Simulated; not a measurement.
# NbCl4 radical: a spread of methods and bases, part 2 of 2

Gaussian basis; the settings change from run to run. Earlier steps stand in the parts before.

### 7 revPBE0/def2-SVP

Options: charge +1, multiplicity 1, atoms shaken by 0.15 Å.

in.yaml reads:

```yaml
crystal:
  periodic: [false, false, false]
  atoms:
    - {symbol: Cl, position_ang: [-1.062938, -0.450608, 1.731251]}
    - {symbol: Nb, position_ang: [0.044987, -0.116951, -0.063749]}
    - {symbol: Cl, position_ang: [2.003670, -1.091601, 0.206786]}
    - {symbol: Cl, position_ang: [-1.639140, -0.587524, -1.500361]}
    - {symbol: Cl, position_ang: [0.841566, 1.914120, -0.527166]}
basis:
  gaussian: {orbitals: def2-SVP}
total_charge: 1
hamiltonian: {xc: {name: revPBE0}}
```

The run is started by

```sh
> dft run in.yaml --threads 2 --pin off --events-out ev --progress --plain --max-ram 32768MiB --backend cpu
```

The program printed:

```text
Functional definition: revPBE0
  name "revPBE0"
  cite "Zhang & Yang, Phys. Rev. Lett. 80, 890 (1998) doi:10.1103/PhysRevLett.80.890"
  cite "Adamo & Barone, J. Chem. Phys. 110, 6158 (1999) doi:10.1063/1.478522"
  cite "Perdew, Burke & Ernzerhof, Phys. Rev. Lett. 77, 3865 (1996) doi:10.1103/PhysRevLett.77.3865"
  parameter a = 0.25
  parameter kappa = 1.245
  parameter beta = 0.06672455060314922
  exchange = (1 - a)*pbe_x(kappa = kappa, mu = beta*pi^2/3) + a*exact_x
  correlation = pbe_c(beta = beta)
959 factors; integrals over basis functions are off by at most 8.9e-4 eV
mean field evaluation 1: about -51613.9727 eV, gradient 2.5e1 eV
mean field evaluation 2: about -51606.5163 eV, gradient 6.4e1 eV
mean field evaluation 4: about -51615.4591 eV, gradient 2.7e0 eV
mean field evaluation 8: about -51615.6298 eV, gradient 3.8e-1 eV
mean field evaluation 16: about -51615.6302 eV, gradient 5.8e-5 eV
mean field -51615.63018022 eV, -1896.8394227925 hartree, gradient 8.5e-5 eV, S^2 0.000000; 0 other end points of the search recorded, 0 dependent functions left out
reference -51615.63024464 eV, -1896.8394251598 hartree; 40, 40 occupied and 63, 63 virtual orbitals, 959 factors
Total energy: -51615.63024464 eV, -1896.8394251598 hartree
```

Wall time 2.9 s (2 threads of AMD EPYC 7R13, shared host).

### 8 wB97X/def2-SVP

Options: restricted open-shell orbitals, the search for lower states set to light.

in.yaml reads:

```yaml
crystal:
  periodic: [false, false, false]
  atoms:
    - {symbol: Cl, position_ang: [-1.081828, -0.275716, 1.970299]}
    - {symbol: Nb, position_ang: [0.000018, 0.000010, 0.000002]}
    - {symbol: Cl, position_ang: [1.958937, -1.114280, 0.222423]}
    - {symbol: Cl, position_ang: [-1.443261, -0.718386, -1.590389]}
    - {symbol: Cl, position_ang: [0.566135, 2.108373, -0.602325]}
basis:
  gaussian: {orbitals: def2-SVP}
magnetization: {spin_polarized: false, initial_magnetization: 1}
hamiltonian: {xc: {name: wB97X}}
scf: {lower_state_search: light}
```

Same command.

The program printed:

```text
Functional definition: wB97X
  name "wB97X"
  cite "Chai & Head-Gordon, J. Chem. Phys. 128, 084106 (2008) doi:10.1063/1.2834918"
  cite "Becke, J. Chem. Phys. 107, 8554 (1997) doi:10.1063/1.475007"
  parameter omega = 0.3/bohr
  parameter cx = 0.157706
  parameter cx1 = 0.726479
  parameter cx2 = 1.04760
  parameter cx3 = -5.70635
  parameter cx4 = 13.2794
  parameter css1 = -4.33879
  parameter css2 = 18.2308
  parameter css3 = -31.7430
  parameter css4 = 17.2901
  parameter cos1 = 2.37031
  parameter cos2 = -11.3995
  parameter cos3 = 6.58405
  parameter cos4 = -3.78132
  # The coefficients of nought are those of the uniform gas.
  exchange = spin_sum(e_x_unif_sr(omega)*poly(b97_u_x, 1 - cx, cx1, cx2, cx3, cx4)) + cx*exact_x_sr(omega)
      + exact_x_lr(omega)
  correlation = spin_sum(e_c_pw_same_spin*poly(b97_u_same, 1, css1, css2, css3, css4))
      + integral(e_c_pw_opposite_spin*poly(b97_u_opposite, 1, cos1, cos2, cos3, cos4))
959 factors; integrals over basis functions are off by at most 8.5e-4 eV
217 factors; integrals over basis functions are off by at most 1.1e-5 eV
mean field evaluation 1: about -51628.8450 eV, gradient 2.7e1 eV
mean field evaluation 2: about -51628.9291 eV, gradient 2.7e1 eV
mean field evaluation 4: about -51631.3738 eV, gradient 1.9e0 eV
mean field evaluation 8: about -51631.3947 eV, gradient 1.6e-1 eV
mean field evaluation 16: about -51631.3949 eV, gradient 4.5e-4 eV
mean field evaluation 32: about -51631.3949 eV, gradient 2.4e-5 eV
mean field evaluation 64: about -51544.8700 eV, gradient 1.6e2 eV
mean field -51631.39485331 eV, -1897.4187638429 hartree, gradient 6.1e-6 eV, S^2 0.750000; 6 other end points of the search recorded, 0 dependent functions left out
reference -51631.39479372 eV, -1897.4187616529 hartree; 41, 40 occupied and 62, 63 virtual orbitals, 959 factors
Total energy: -51631.39479372 eV, -1897.4187616529 hartree
```

It took 39 s on 2 threads of AMD EPYC 7R13, shared host; peak memory 0.65 GiB.

### 9 B97M-V/def2-mTZVPP

Options: atoms shaken by 0.08 Å, high accuracy.

in.yaml reads:

```yaml
crystal:
  periodic: [false, false, false]
  atoms:
    - {symbol: Cl, position_ang: [-1.107553, -0.321077, 1.910619]}
    - {symbol: Nb, position_ang: [0.004273, -0.031128, 0.054942]}
    - {symbol: Cl, position_ang: [2.035301, -1.136533, 0.276328]}
    - {symbol: Cl, position_ang: [-1.299646, -0.706492, -1.587214]}
    - {symbol: Cl, position_ang: [0.798910, 2.294783, -0.571503]}
basis:
  gaussian: {orbitals: def2-mTZVPP}
magnetization: {spin_polarized: true, initial_magnetization: 1}
hamiltonian: {xc: {name: B97M-V}}
accuracy: high
output: {forces: true}
```

Same command.

The program printed:

```text
Functional definition: B97M-V
  name "B97M-V"
  cite "Mardirossian & Head-Gordon, J. Chem. Phys. 142, 074111 (2015) doi:10.1063/1.4907719"
  cite "Becke, J. Chem. Phys. 107, 8554 (1997) doi:10.1063/1.475007"
  cite "Vydrov & Van Voorhis, J. Chem. Phys. 133, 244103 (2010) doi:10.1063/1.3521275"
  # Of w^i u^j: cxij and so on, Table III.
  parameter cx00 = 1.000
  parameter cx01 = 1.308
  parameter cx02 = 1.901
  parameter cx10 = 0.416
  parameter cx11 = 3.070
  parameter css00 = 1.000
  parameter css02 = -1.855
  parameter css10 = -5.668
  parameter css32 = -20.497
  parameter css42 = -20.364
  parameter cos00 = 1.000
  parameter cos01 = 1.573
  parameter cos03 = -6.298
  parameter cos10 = 2.535
  parameter cos32 = -6.427
  parameter b = 6.0
  parameter c = 0.01
  gx(w, u) = cx00 + cx01*u + cx02*u^2 + (cx10 + cx11*u)*w
  gss(w, u) = css00 + css02*u^2 + css10*w + (css32*w^3 + css42*w^4)*u^2
  gos(w, u) = cos00 + cos01*u + cos03*u^3 + cos10*w + cos32*w^3*u^2
  exchange = spin_sum(e_x_unif_s*gx(b97_w, b97_u_x))
  correlation = spin_sum(e_c_pw_mod_same_spin*gss(b97_w, b97_u_same))
      + integral(e_c_pw_mod_opposite_spin*gos(b97_w_opposite, b97_u_opposite)) + vv10(b, c)
2534 factors; integrals over basis functions are off by at most 8.3e-9 eV
mean field evaluation 1: about -51634.2695 eV, gradient 1.7e1 eV
mean field evaluation 2: about -51616.5299 eV, gradient 6.4e1 eV
mean field evaluation 4: about -51635.7911 eV, gradient 4.7e0 eV
mean field evaluation 8: about -51635.9133 eV, gradient 2.9e-1 eV
mean field evaluation 16: about -51635.9168 eV, gradient 2.2e-2 eV
mean field evaluation 32: about -51635.9169 eV, gradient 8.2e-6 eV
mean field evaluation 64: about -51635.1557 eV, gradient 5.2e0 eV
mean field -51635.91686562 eV, -1897.5849447299 hartree, gradient 9.0e-8 eV, S^2 0.756598; 8 other end points of the search recorded, 0 dependent functions left out
the calculation of the forces begins
reference -51635.91687464 eV, -1897.5849450616 hartree; 41, 40 occupied and 100, 101 virtual orbitals, 2534 factors
Total energy: -51635.91687464 eV, -1897.5849450616 hartree
Atom 0 at    -1.107553    -0.321077     1.910619 Å, force    -1.086881    -0.345772     1.861867 eV/Å
Atom 1 at     0.004273    -0.031128     0.054942 Å, force     3.324353     2.695107    -1.192001 eV/Å
Atom 2 at     2.035301    -1.136533     0.276328 Å, force    -0.425652     0.166437     0.057350 eV/Å
Atom 3 at    -1.299646    -0.706492    -1.587214 Å, force    -1.033208    -0.452271    -1.241224 eV/Å
Atom 4 at     0.798910     2.294783    -0.571503 Å, force    -0.778612    -2.063500     0.514008 eV/Å
Dipole moment:    -0.300622    -0.308083     0.121925 e Å
```

Run time: 3.3 min. Hardware: 2 threads of AMD EPYC 7R13, shared host; peak memory 1.5 GiB.

Largest force 4.442 eV/Å, dipole 2.15 D, ⟨S²⟩ 0.757.

### 10 PBE0-DH/def2-mTZVP

Set apart from the defaults: atoms shaken by 0.03 Å.

in.yaml reads:

```yaml
crystal:
  periodic: [false, false, false]
  atoms:
    - {symbol: Cl, position_ang: [-1.057288, -0.296344, 1.977024]}
    - {symbol: Nb, position_ang: [0.024153, 0.021108, 0.043308]}
    - {symbol: Cl, position_ang: [1.948621, -1.107635, 0.179408]}
    - {symbol: Cl, position_ang: [-1.486463, -0.699091, -1.590061]}
    - {symbol: Cl, position_ang: [0.575851, 2.100001, -0.613173]}
basis:
  gaussian: {orbitals: def2-mTZVP}
magnetization: {spin_polarized: true, initial_magnetization: 1}
hamiltonian: {xc: {name: PBE0-DH}}
```

Launched as before.

The program printed:

```text
Functional definition: PBE0-DH
  name "PBE0-DH"
  cite "Brémond & Adamo, J. Chem. Phys. 135, 024106 (2011) doi:10.1063/1.3604569"
  cite "Perdew, Burke & Ernzerhof, Phys. Rev. Lett. 77, 3865 (1996) doi:10.1103/PhysRevLett.77.3865"
  parameter a = 1/2
  parameter c = 1/8
  exchange = (1 - a)*pbe_x + a*exact_x
  correlation = (1 - c)*pbe_c + c*(mp2_os + mp2_ss)
1120 factors; integrals over basis functions are off by at most 3.0e-4 eV
mean field evaluation 1: about -51622.1679 eV, gradient 1.8e1 eV
mean field evaluation 2: about -51622.1800 eV, gradient 1.8e1 eV
mean field evaluation 4: about -51624.0169 eV, gradient 2.1e0 eV
mean field evaluation 8: about -51624.0469 eV, gradient 1.1e-1 eV
mean field evaluation 16: about -51624.0473 eV, gradient 2.6e-3 eV
mean field evaluation 32: about -51624.0402 eV, gradient 7.8e-1 eV
mean field -51624.04729199 eV, -1897.1487459447 hartree, gradient 2.8e-6 eV, S^2 0.754469; 6 other end points of the search recorded, 0 dependent functions left out
20 core orbitals not correlated: weight in the atoms' cores, before any rotation towards them, 1.000 or more for the frozen orbitals, at most 0.000 for the correlated occupied ones
reference -51624.04731931 eV, -1897.1487469486 hartree; 21, 20 occupied and 80, 81 virtual orbitals, 1120 factors
second order -28.85083434 eV of doubles, -0.00000000 eV of singles
Total energy: -51627.65367360 eV, -1897.2812780244 hartree
```

It took 17 s on 2 threads of AMD EPYC 7R13, shared host.

⟨S²⟩ 0.754.

### 11 All runs side by side

| level | charge | multiplicity | geometry | functions | energy (eV) | time |
| --- | --- | --- | --- | --- | --- | --- |
| wB97/def2-SVP | 0 | 4 | relaxed | 103 | -51626.559 | 99 s |
| B2GP-PLYP/def2-TZVP | 0 | 2 | shaken | 188 | -51626.711 | 89 s |
| B3LYP/STO-3G | 0 | 2 | relaxed, point charge | 63 | -150719.245 | 8 s |
| revPBE0/STO-3G | 0 | 4 | relaxed | 63 | -150708.237 | 20 s |
| HSE06/ANO-RCC-VTZP | 1 | 1 | relaxed | 204 | -154152.037 | 15 s |
| revPBE0/def2-SVP | 1 | 1 | shaken | 103 | -51615.630 | 2.9 s |
| wB97X/def2-SVP | 0 | 2 | relaxed | 103 | -51631.395 | 39 s |
| B97M-V/def2-mTZVPP | 0 | 2 | shaken | 141 | -51635.917 | 3.3 min |
| PBE0-DH/def2-mTZVP | 0 | 2 | shaken | 121 | -51627.654 | 17 s |

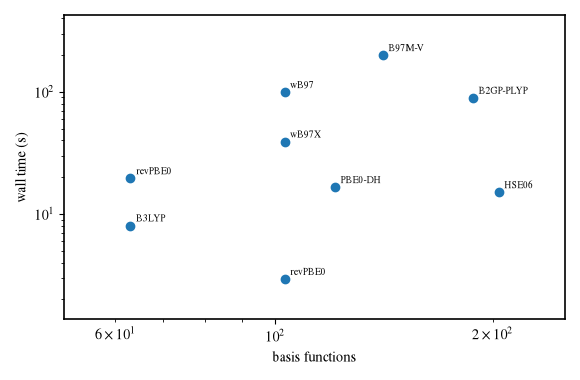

Wall time against the number of basis functions (shared host).

### 12 Results

What follows sums up all 2 parts.

```
quantity                        value
    runs                            9
quickest      revPBE0/def2-SVP, 2.9 s
 slowest  B97M-V/def2-mTZVPP, 3.3 min
```

The runs differ in state or geometry as well as level, so their energies can't be set against each other. B97M-V/def2-mTZVPP took 68 times as long as revPBE0/def2-SVP. The jobs differ in tasks and options as well as level.
